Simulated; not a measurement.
# BaMn2Bi2: parallel and opposed starts

A self-consistent run ends on one state, which hangs on the start. Several orders of BaMn2Bi2 are therefore started and their energies compared.

Calculated with an electronic-structure code; PBE; plane-wave spin-polarised DFT, collinear, PAW, self-consistent single point; PAW set soft_1.

## 1. Set-up

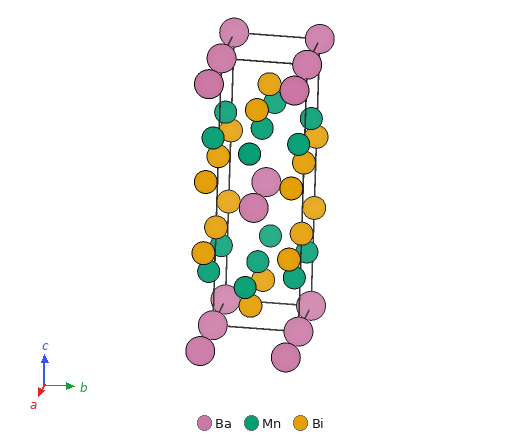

Start, viewed slightly off an axis; barium pink, manganese teal, bismuth orange. 2×1×1 cells are drawn. This picture shows the conventional cell, with its axes. Some periodic images of atoms are drawn too.

## 2. Start 1: ferro ++

The first start has every moment pointing the same way.

The input, input.yaml:

```yaml
crystal:
  lattice:
    - [-2.2462852742, 2.2462852742, 7.2781801451]
    - [2.2462852742, -2.2462852742, 7.2781801451]
    - [2.2462852742, 2.2462852742, -7.2781801451]
  atoms:
    - { symbol: Ba, position: [0.0, 0.0, 0.0] }
    - { symbol: Mn, position: [0.25, 0.75, 0.5], spin: 3.5 }
    - { symbol: Mn, position: [0.75, 0.25, 0.5], spin: 3.5 }
    - { symbol: Bi, position: [0.366788, 0.366788, 0.0] }
    - { symbol: Bi, position: [0.633212, 0.633212, 0.0] }
magnetization:
  spin_polarized: true
kpoints:
  mp_grid: { grid: [10, 10, 10] }
hamiltonian:
  xc: pbe
  pseudopotentials: { kind: paw, paw: { folder: soft_1 } }
scf:
  occupations: { method: fermi_dirac, width: 0.05 }
  lower_state_search: "off"
checkpoint:
  write: ground.run
  compress: false
  write_wavefunctions: false
  write_every: 100000
```

Started as:

```bash
> dft run input.yaml --threads 4 --pin off --max-ram 8192MiB --backend cpu --events-out ev --progress --plain --runs-dir out
```

Numbers of over 12 decimals in the logs are rounded to 6 here.

The program printed:

```text
basis.fft_grid_basis auto: the FFT boxes are laid along the combinations [[1, 0, 1], [0, 1, 1], [0, 0, 1]] of the cell's own vectors, 4.493, 4.493 and 7.941 Å long. The dense box has 32×32×54 points. Along the cell's own vectors, as sized, it would have 54×54×54, 2.85 times as many. Of the 16 symmetry operations that the crystal satisfies within crystal.symmetry.tolerance (time reversal apart; of a slab, those that k [...]
Engine: dft, aarch64-unknown-linux-gnu
Pseudopotentials: kind: paw
Pseudopotential: Ba, paw, valence charge 10, recommended cutoff 420 eV (normal), soft_1/Ba.paw
Pseudopotential: Mn, paw, valence charge 15, recommended cutoff 420 eV (normal), soft_1/Mn.paw
Pseudopotential: Bi, paw, valence charge 15, recommended cutoff 420 eV (normal), soft_1/Bi.paw
Functional definition: PBE
  parameter kappa = 0.804
  parameter beta = 0.066725
  exchange = pbe_x(kappa = kappa, mu = beta*pi^2/3)
  correlation = pbe_c(beta = beta)
Crystal: 5 atoms, lattice volume = 146.897 Å³
Basis set: ecut = 420 eV, 2873 PW (Γ), FFT grids on a1+a3, a2+a3, a3
Bands: 47, of which v1, the nominal top of the filled ones, is band 35 counted from 1 (34 counted from 0)
Symmetry: 16 space group operations
Space group: I4/mmm (ITA 139), of the structure as read, at distance tolerance 5.3e-5 Å
Magnetic group: BNS 139.531 (UNI 1191), of the structure as read, at distance tolerance 5.3e-5 Å
k-points: 102 of 1000
Non-local potential: Ba, projectors of the file, l = 0: 3, l = 1: 2, l = 2: 2, l = 3: 2
Non-local potential: Mn, projectors of the file, l = 0: 3, l = 1: 2, l = 2: 3, l = 3: 1
Non-local potential: Bi, projectors of the file, l = 0: 2, l = 1: 2, l = 2: 2, l = 3: 1
PAW form: soft (Blöchl's): semilocal exchange-correlation on the pseudo side does not see the compensation charge
PAW one-centre angular grid: Ba, 194 points (default); XC on 64 Gauss nodes
PAW one-centre angular grid: Mn, 590 points (default); XC on 64 Gauss nodes
PAW one-centre angular grid: Bi, 590 points (default); XC on 64 Gauss nodes
Initial density: superposition of atomic densities (chi_scale 0.1, normalization cell, long waves kept (reshape's long-wave potential 0.02 eV rms))
Starting moments: Σ|m| = 7 μB on 2 of 5 sites
Initial wavefunctions: pseudopotential atomic-orbital guess
Functional: x = pbe(κ = 0.804, μ = 0.219515), c = pbe(β = 0.066725)
SCF iter   1: F=—  HF=-38548.902224 eV  |F-HF|=—  |Δ(HF+E_count)|=         —  Δρ=6.36e-2 (↑5.23e-2 ↓6.36e-2)  dr2=2.59e1  dr2_m=9.68e-2  M=5.840 μB ∫|m|=6.527 μB  β_m=0.30  ethr=3.10e-3  ⟨swp⟩=11.3  Hψ=47208  notcnv=0  defer=55
preconditioner: auto → Kerker (q_TF=auto, 2.411 Å⁻¹)  [metal: Δε(μ)=0.001 eV  Ē_g=13.289 eV  σ=0.050 eV  W_gap=0.01  n_scr=32 (ndim 8)  ℏωp=22.1 eV  f_vac=0.000  D(μ)=6.44/eV (n_scr^D=54)]
spin=Collinear: Kerker preconditioning applied to the charge; magnetization (m = ρ↑ − ρ↓) channel mixes plain (no charge-response kernel on spin).
SCF iter   2: F=—  HF=-38547.078319 eV  |F-HF|=—  |Δ(HF+E_count)|=    1.82e0  Δρ=3.72e-2 (↑1.35e-2 ↓3.72e-2)  dr2=5.22e0  dr2_m=3.90e-1  M=7.780 μB ∫|m|=8.170 μB  β_m=0.30  ethr=3.10e-3  ⟨swp⟩=3.1  Hψ=22065  notcnv=0  defer=462
Mixer restart at iter 2: flushing history
spin-set hold released at iteration 2 (the charge has settled, or the pull on large starting moments outlasts its swing): the magnetisation degrees of freedom join the quasi-Newton model from the next iteration; the mixer history was flushed
SCF iter   3: F=—  HF=-38546.538602 eV  |F-HF|=—  |Δ(HF+E_count)|=   5.40e-1  Δρ=2.01e-2 (↑2.01e-2 ↓1.01e-2)  dr2=1.23e0  dr2_m=1.88e-1  M=7.455 μB ∫|m|=7.926 μB  β_m=0.32  ethr=3.10e-3  ⟨swp⟩=3.1  Hψ=16432  notcnv=0  defer=515
SCF iter   4: F=—  HF=-38546.403259 eV  |F-HF|=—  |Δ(HF+E_count)|=   1.35e-1  Δρ=1.44e-2 (↑1.25e-2 ↓1.44e-2)  dr2=6.21e-1  dr2_m=1.94e-1  M=7.796 μB ∫|m|=8.220 μB  β_m=0.25  ethr=1.76e-3  ⟨swp⟩=2.0  Hψ=11246  notcnv=0  defer=512
SCF iter   5: F=—  HF=-38546.350327 eV  |F-HF|=—  |Δ(HF+E_count)|=   5.29e-2  Δρ=1.04e-2 (↑7.37e-3 ↓1.04e-2)  dr2=3.02e-1  dr2_m=8.86e-2  M=8.053 μB ∫|m|=8.450 μB  β_m=0.58  ethr=8.87e-4  ⟨swp⟩=3.0  Hψ=12816  notcnv=0  defer=435
SCF iter   6: F=—  HF=-38546.326585 eV  |F-HF|=—  |Δ(HF+E_count)|=   2.37e-2  Δρ=1.57e-3 (↑1.49e-3 ↓1.57e-3)  dr2=4.85e-2  dr2_m=1.22e-4  M=8.339 μB ∫|m|=8.721 μB  β_m=0.59  ethr=4.31e-4  ⟨swp⟩=3.4  Hψ=15938  notcnv=0  defer=436
SCF iter   7: F=—  HF=-38546.323431 eV  |F-HF|=—  |Δ(HF+E_count)|=   3.15e-3  Δρ=7.50e-4 (↑7.50e-4 ↓5.71e-4)  dr2=6.59e-3  dr2_m=2.84e-4  M=8.278 μB ∫|m|=8.669 μB  β_m=0.80  ethr=6.92e-5  ⟨swp⟩=1.2  Hψ=9940  notcnv=0  defer=436
SCF iter   8: F=—  HF=-38546.323183 eV  |F-HF|=—  |Δ(HF+E_count)|=   2.48e-4  Δρ=2.95e-4 (↑2.02e-4 ↓2.95e-4)  dr2=3.23e-4  dr2_m=4.73e-5  M=8.230 μB ∫|m|=8.628 μB  β_m=0.89  ethr=9.42e-6  ⟨swp⟩=1.8  Hψ=9836  notcnv=0  defer=435
SCF iter   9: F=—  HF=-38546.323242 eV  |F-HF|=—  |Δ(HF+E_count)|=   5.86e-5  Δρ=1.69e-4 (↑1.32e-4 ↓1.69e-4)  dr2=1.26e-4  dr2_m=1.49e-6  M=8.231 μB ∫|m|=8.627 μB  β_m=0.95  ethr=4.61e-7  ⟨swp⟩=2.0  Hψ=12485  notcnv=0  defer=435
SCF iter  10: F=—  HF=-38546.323247 eV  |F-HF|=—  |Δ(HF+E_count)|=   5.17e-6  Δρ=6.06e-5 (↑6.06e-5 ↓4.34e-5)  dr2=2.23e-5  dr2_m=5.34e-7  M=8.228 μB ∫|m|=8.624 μB  β_m=0.97  ethr=1.79e-7  ⟨swp⟩=2.0  Hψ=11066  notcnv=0  defer=434
SCF iter  11: F=—  HF=-38546.323248 eV  |F-HF|=—  |Δ(HF+E_count)|=   4.54e-7  Δρ=3.26e-5 (↑2.40e-5 ↓3.26e-5)  dr2=7.97e-6  dr2_m=5.42e-8  M=8.229 μB ∫|m|=8.625 μB  β_m=0.99  ethr=3.19e-8  ⟨swp⟩=1.2  Hψ=9482  notcnv=0  defer=434
SCF iter  12: F=—  HF=-38546.323247 eV  |F-HF|=—  |Δ(HF+E_count)|=   5.60e-7  Δρ=4.47e-6 (↑4.47e-6 ↓4.15e-6)  dr2=1.21e-7  dr2_m=1.42e-8  M=8.230 μB ∫|m|=8.625 μB  β_m=0.99  ethr=1.14e-8  ⟨swp⟩=1.9  Hψ=10214  notcnv=0  defer=434
SCF iter  13: F=-38546.323247 eV  HF=-38546.323247 eV  |F-HF|=1.75e-8  |Δ(HF+E_count)|=   1.91e-8  Δρ=2.99e-6 (↑1.70e-6 ↓2.99e-6)  dr2=3.85e-8  dr2_m=5.04e-9  M=8.230 μB ∫|m|=8.625 μB  ethr=1.43e-10  ⟨swp⟩=2.5  Hψ=17838  notcnv=0
SCF 1 converged in 13 iterations: F = -38546.323247 eV  dr2 = 3.85e-8
  greatest PAW one-centre occupation: 1.000 electrons in one spin orbital (limit 2), on the Mn atom at site 2 (counted from 0), in its partial waves of l = 0
SCF converged after 13 iterations
Magnetization: 8.2298 μB (39.1149 up, 30.8851 down)
Absolute magnetization: 8.6435 μB (∫|ρ↑−ρ↓|, with the PAW one-centre terms)
Spin contamination: 0.2782 ħ² per cell (⟨S²⟩ above its minimum at these occupations)
Per-site moments (μB) at R_I (Å): [(0.055393, 1.535234), (3.885646, 1.162037), (3.885646, 1.162037), (-0.048617, 1.162037), (-0.048617, 1.162037)]
Free energy (F): -38546.323247 eV
Harris-Foulkes:  -38546.323247 eV  (|F-HF|=1.75e-8)
Internal energy: -38546.279559 eV  (E = F + TS)
E sigma→0 (E₀):  -38546.301403 eV
Entropy (-TS):   -0.043688 eV (-8.738 meV/atom)
Fermi energy:    10.357786 eV
--- Per-component energies (eV) ---
  E_band       = -850.540088
  E_kinetic    = 1299.394405
  E_local      = -9638.320561  (includes V_loc(G=0)·N_el)
  E_nonlocal   = 1841.528790
  E_hartree    = 3829.816405
  E_xc         = -712.348761
  E_vxc        = -660.252726  (∫ρ·V_xc dr)
  E_paw        = -29191.003621  (= ΣΔE_a)
  E_vpaw       = -1352.531145  (= ΣTr[D̂ρ^β])
  E_aug_tail   = 0.000633  (compensation charges beyond the density's cutoff)
  E_ewald      = -5975.346849
  E_smearing   = -0.043688  (= −TS)
  E_closure    = -0.000000  (closes the sum)
  Σ components = -38546.323247   (vs F -38546.323247, Δ=0.00e0)
```

It took 21 s on 4 threads of Arm Neoverse V2, shared host; peak memory 1.1 GiB; 81 s of CPU time.

The column dr2 measures how far the density is from self-consistency, as an energy; F and HF (Harris–Foulkes) agree once it is small.

Site moment by atom:

```csv
atom,site moment (μB)
Ba1,0.06
Mn2,3.89
Mn3,3.89
Bi4,-0.05
Bi5,-0.05
```

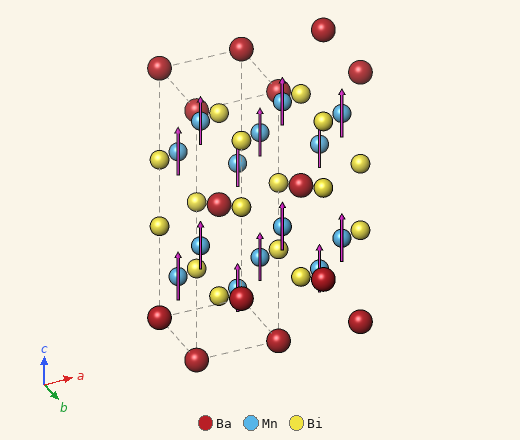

Site moment as arrows, the longest 3.89 μB. Up and down stand for the sign. Arrows give size and sign along the axis of quantisation, drawn up and down the page. 2×1×1 conventional cells are drawn. Some periodic images of atoms are drawn too.

The run ends ferromagnetic, with moments up to 3.89 μB.

## 3. Order 2, typed as antiferro q=(0,0,1/2) +−+−

Wavevectors q are in fractions of the reciprocal vectors of the first cell as typed.

Opposed moments come next; the k mesh has the same density, so that energies compare.

This order needs a doubled cell of 10 atoms.

input.yaml, the sections that differ from step 2:

```yaml
crystal:
  lattice:
    - [-2.2462852742, 2.2462852742, 7.2781801451]
    - [2.2462852742, -2.2462852742, 7.2781801451]
    - [4.4925705484, 4.4925705484, -14.5563602902]
  atoms:
    - { symbol: Ba, position: [0.0, 0.0, 0.0] }
    - { symbol: Ba, position: [0.0, 0.0, 0.5] }
    - { symbol: Mn, position: [0.25, 0.75, 0.25], spin: 3.5 }
    - { symbol: Mn, position: [0.25, 0.75, 0.75], spin: -3.5 }
    - { symbol: Mn, position: [0.75, 0.25, 0.25], spin: 3.5 }
    - { symbol: Mn, position: [0.75, 0.25, 0.75], spin: -3.5 }
    - { symbol: Bi, position: [0.366788, 0.366788, 0.0] }
    - { symbol: Bi, position: [0.366788, 0.366788, 0.5] }
    - { symbol: Bi, position: [0.633212, 0.633212, 0.0] }
    - { symbol: Bi, position: [0.633212, 0.633212, 0.5] }
kpoints:
  mp_grid: { grid: [10, 10, 5] }
output:
  write_density: true
  write_potential: true
  elf: true
  volumetric_format: npy
# magnetization, hamiltonian, scf, checkpoint: as in step 2
```

The program printed:

```text
[...]
Crystal: 10 atoms, lattice volume = 293.794 Å³
Basis set: ecut = 420 eV, 5719 PW (Γ)
Bands: 93, of which v1, the nominal top of the filled ones, is band 70 counted from 1 (69 counted from 0)
Symmetry: 8 space group operations
[...]
k-points: 93 of 500
[...]
Starting moments: Σ|m| = 14 μB on 4 of 10 sites
Starting magnetic order: antiferromagnet; a translation exchanges its spin sublattices: spin-degenerate at every k-point
[...]
SCF iter   1: F=—  HF=-77097.814982 eV  |F-HF|=—  |Δ(HF+E_count)|=         —  Δρ=5.65e-2 (↑5.65e-2 ↓5.65e-2)  dr2=4.80e1  dr2_m=1.02e-1  M=0.000 μB ∫|m|=13.120 μB  β_m=0.30  ethr=3.10e-3  ⟨swp⟩=6.8  Hψ=35910  notcnv=0  defer=417
[...]
SCF iter  13: F=-77093.313496 eV  HF=-77093.313496 eV  |F-HF|=1.13e-8  |Δ(HF+E_count)|=   1.38e-8  Δρ=1.14e-6 (↑1.14e-6 ↓1.14e-6)  dr2=2.89e-8  dr2_m=1.32e-9  M=0.000 μB ∫|m|=17.004 μB  ethr=7.14e-11  ⟨swp⟩=11.6  Hψ=31416  notcnv=0
SCF 1 converged in 13 iterations: F = -77093.313496 eV  dr2 = 2.89e-8
[...]
SCF converged after 13 iterations
Magnetization: 0.0000 μB (70.0000 up, 70.0000 down)
Absolute magnetization: 17.0299 μB (∫|ρ↑−ρ↓|, with the PAW one-centre terms)
[...]
Per-site moments (μB) at R_I (Å): [(7.240069766453664e-16, 1.535234), (-5.340975516360256e-16, 1.535234), (3.904663, 1.162037), (-3.904663, 1.162037), (3.904663, 1.162037), (-3.904663, 1.162037), (-3.604584112955832e-17, 1.162037), (-1.7863304976520083e-16, 1.162037), (1.2641231071767961e-16, 1.162037), (-1.1798257024493098e-16, 1.162037)]
Free energy (F): -77093.313496 eV
[...]
Internal energy: -77093.297123 eV  (E = F + TS)
E sigma→0 (E₀):  -77093.305310 eV
Entropy (-TS):   -0.016374 eV (-1.637 meV/atom)
Fermi energy:    10.407665 eV
[...]
--- Band table (eV; the first three rows and the last of 186) ---
  k-point 0 ↑: bands = [... 66 lower, 9.2266, 9.2720, 10.0196, 10.0237, 10.5393, 10.7763, 10.8570, 11.0350, ... 19 higher]
  k-point 1 ↑: bands = [... 66 lower, 9.0986, 9.3170, 9.7759, 10.3357, 10.4853, 10.9085, 10.9150, 11.0615, ... 19 higher]
  k-point 2 ↑: bands = [... 66 lower, 8.9561, 9.4733, 9.4937, 10.4200, 10.6183, 10.9366, 11.1735, 11.2302, ... 19 higher]
  k-point 92 ↓: bands = [... 66 lower, 8.9800, 9.1910, 9.4649, 9.5647, 10.6559, 10.8366, 10.9072, 11.1068, ... 19 higher]
```

Run time: 52 s. Hardware: 4 threads; peak memory 3 GiB.

Site moment by atom:

```csv
atom,site moment (μB)
Ba1,0.00
Ba2,0.00
Mn3,3.90
Mn4,-3.90
Mn5,3.90
Mn6,-3.90
Bi7,0.00
Bi8,0.00
Bi9,0.00
Bi10,0.00
```

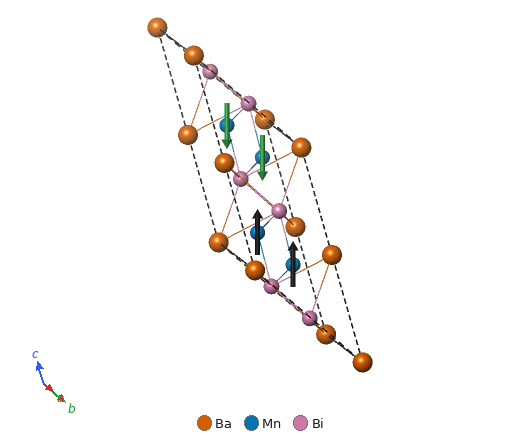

Site moment as arrows, the longest 3.90 μB. Up and down stand for the sign. Arrows give size and sign along the axis of quantisation, drawn up and down the page. The two directions have two colours. Bonds to atoms that aren't drawn are left out. Some periodic images of atoms are drawn too.

The run ends antiferromagnetic, with moments up to 3.90 μB, 66.7 meV an atom below the first run in free energy.

## 4. Start 3: antiferro +−

A self-consistent run from these starting moments shows which magnetic state they lead to.

input.yaml, the sections that differ from step 3:

```yaml
crystal:
  lattice:
    - [-2.2462852742, 2.2462852742, 7.2781801451]
    - [2.2462852742, -2.2462852742, 7.2781801451]
    - [2.2462852742, 2.2462852742, -7.2781801451]
  atoms:
    - { symbol: Ba, position: [0.0, 0.0, 0.0] }
    - { symbol: Mn, position: [0.25, 0.75, 0.5], spin: 3.5 }
    - { symbol: Mn, position: [0.75, 0.25, 0.5], spin: -3.5 }
    - { symbol: Bi, position: [0.366788, 0.366788, 0.0] }
    - { symbol: Bi, position: [0.633212, 0.633212, 0.0] }
kpoints:
  mp_grid: { grid: [10, 10, 10] }
# magnetization, hamiltonian, scf, checkpoint: as in step 3
# output: removed
```

The program printed:

```text
[...]
Crystal: 5 atoms, lattice volume = 146.897 Å³
Basis set: ecut = 420 eV, 2873 PW (Γ), FFT grids on a1+a3, a2+a3, a3
Bands: 47, of which v1, the nominal top of the filled ones, is band 35 counted from 1 (34 counted from 0)
Symmetry: 8 space group operations
[...]
k-points: 102 of 1000 (time reversal used)
[...]
Per-site moments (μB) at R_I (Å): [(-2.3955298693444106e-7, 1.535234), (3.906794, 1.162037), (-3.906792, 1.162037), (-4.874579988448861e-7, 1.162037), (-4.874579989948228e-7, 1.162037)]
Free energy (F): -38546.870658 eV
[...]
Internal energy: -38546.868874 eV  (E = F + TS)
E sigma→0 (E₀):  -38546.869766 eV
Entropy (-TS):   -0.001784 eV (-0.357 meV/atom)
Fermi energy:    10.428580 eV
[...]
[key lines of the parts left out:]
SCF converged after 13 iterations
Magnetization: 0.0000 μB (35.0000 up, 35.0000 down)
```

Elapsed: 36 s, on 4 threads; peak memory 1.1 GiB.

Site moment by atom:

```csv
atom,site moment (μB)
Ba1,0.00
Mn2,3.91
Mn3,-3.91
Bi4,0.00
Bi5,0.00
```

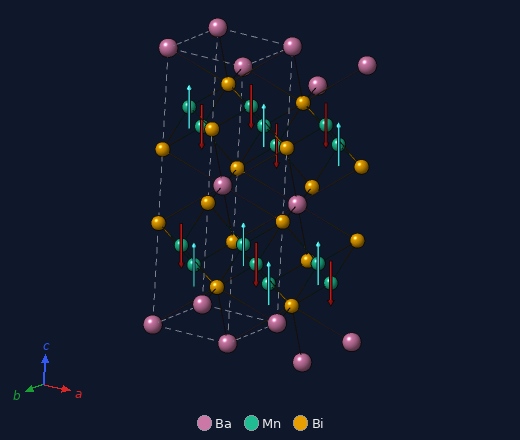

Site moment as arrows, the longest 3.91 μB. Up and down stand for the sign. Arrows give size and sign along the axis of quantisation, drawn up and down the page. The two directions have two colours. 2×1×1 conventional cells are drawn. Some periodic images of atoms are drawn too.

The run ends antiferromagnetic, with moments up to 3.91 μB, 109 meV an atom below the first run in free energy.

## 5. Order 4, typed as antiferro q=(0,1/2,0) +−+−

A self-consistent run from these starting moments shows which magnetic state they lead to.

The cell is doubled to 10 atoms to hold this order.

input.yaml, the sections that differ from step 4:

```yaml
crystal:
  lattice:
    - [-2.2462852742, 2.2462852742, 7.2781801451]
    - [4.4925705484, -4.4925705484, 14.5563602902]
    - [2.2462852742, 2.2462852742, -7.2781801451]
  atoms:
    - { symbol: Ba, position: [0.0, 0.0, 0.0] }
    - { symbol: Ba, position: [0.0, 0.5, 0.0] }
    - { symbol: Mn, position: [0.25, 0.375, 0.5], spin: 3.5 }
    - { symbol: Mn, position: [0.25, 0.875, 0.5], spin: -3.5 }
    - { symbol: Mn, position: [0.75, 0.125, 0.5], spin: 3.5 }
    - { symbol: Mn, position: [0.75, 0.625, 0.5], spin: -3.5 }
    - { symbol: Bi, position: [0.366788, 0.183394, 0.0] }
    - { symbol: Bi, position: [0.366788, 0.683394, 0.0] }
    - { symbol: Bi, position: [0.633212, 0.316606, 0.0] }
    - { symbol: Bi, position: [0.633212, 0.816606, 0.0] }
kpoints:
  mp_grid: { grid: [10, 5, 10] }
# magnetization, hamiltonian, scf, checkpoint: as in step 4
```

The program printed:

```text
[...]
Crystal: 10 atoms, lattice volume = 293.794 Å³
Basis set: ecut = 420 eV, 5729 PW (Γ), FFT grids on a1+a3, a2+2a3, a3
Bands: 93, of which v1, the nominal top of the filled ones, is band 70 counted from 1 (69 counted from 0)
Symmetry: 4 space group operations
[...]
k-points: 141 of 500
[...]
Starting moments: Σ|m| = 14 μB on 4 of 10 sites
[...]
Free energy (F): -77093.202235 eV
[...]
Internal energy: -77093.156460 eV  (E = F + TS)
E sigma→0 (E₀):  -77093.179347 eV
Entropy (-TS):   -0.045775 eV (-4.578 meV/atom)
Fermi energy:    10.424866 eV
[...]
[key lines of the parts left out:]
SCF converged after 13 iterations
Magnetization: 0.0000 μB (70.0000 up, 70.0000 down)
```

Wall time 58 s (4 threads); peak memory 3.8 GiB; 3.9 min of CPU time.

The run ends antiferromagnetic, with moments up to 3.91 μB, 55.6 meV an atom below the first run in free energy.

## 6. Energies of the orders

Lowest of the starts tried; no proof of the ground state. Ranking, by row:

```csv
typed order,final state,order kept,energy over the lowest (meV an atom),energy (meV a magnetic atom),largest moment (μB),net moment (μB a cell),atoms
antiferro +-,antiferromagnetic,yes,0,0,3.907,0,5
"antiferro q=(0,0,1/2) +-+-",antiferromagnetic,yes,42.78,107,3.905,0,10
"antiferro q=(0,1/2,0) +-+-",antiferromagnetic,yes,53.91,134.8,3.911,0,10
ferro ++,ferromagnetic,yes,109.5,273.7,3.886,8.23,5
```

## 7. Check by the couplings

Couplings from a run on the lowest state (constrained moments), the nearest shells, then any above a tenth of the largest J:

```csv
pair,distance (Å),mean J (meV),range within the shell (meV)
Mn–Mn,3.18,-39.7,0
Mn–Mn,4.49,-13.5,0
Mn–Mn,6.35,0.0654,0
Mn–Mn,7.10,0.469,0
Mn–Mn,7.28,-6.08,0
Mn–Mn,7.94,-1.01,0
Mn–Mn,8.55,-0.530,0.80
Mn–Mn,8.99,0.449,0
```

With E = −Σ J e·e over ordered pairs, summed pair by pair out to 11.56 Å, the orders cost (meV a magnetic atom):

```csv
typed order,self-consistent,from the couplings
antiferro +-,0.0,0.0
"antiferro q=(0,0,1/2) +-+-",107.0,62.2
"antiferro q=(0,1/2,0) +-+-",134.8,111.6
ferro ++,273.7,342.0
```

## 8. Outcome

* lowest state found: antiferromagnetic (typed antiferro +−)
* largest site moment in that state: 3.91 μB
* net moment a cell in that state: 0 μB
* next state: antiferromagnetic, 107 meV a magnetic atom higher

In words: Of the runs that finished, the antiferromagnetic state from the start «antiferro +−» lies lowest, with moments up to 3.91 μB, 107 meV a magnetic atom below the next, another antiferromagnetic state. The moments on Mn change by no more than 1 % between the orders, so they keep their size. The couplings rank the orders as the self-consistent runs do; the largest miss is 68.3 meV, on an order at 274 meV.

Caveats: Only free energies at a smearing of 0.05 eV are compared; with states at the Fermi level the differences shift at zero width. Only 4 distinct end states were reached, which is no proof of the ground state: further patterns and wavevectors are not in the ranking. The cell is a computed entry of a database, at its computed volume; whether it is the phase that this substance takes at low temperature was not checked, so the results belong to this structure alone. The program's own search for lower states was off in the run that this rests on.

[Logs and program files are shortened in this print: banners, set-up blocks, solver, clock and traceback lines can be left out without a mark of their own.]

[Logs are printed without paths, hosts, clocks, repeated set-up lines and the standing remarks that a program may print on its own settings, such as how far it seeks lower states.]

[Hosts, paths, dates, database ids (printed as entryN), source tags and the programs' standing remarks are cut or masked in the printed files.]

[Where a cell is said to come from a database of computed structures, the database is the Materials Project.]
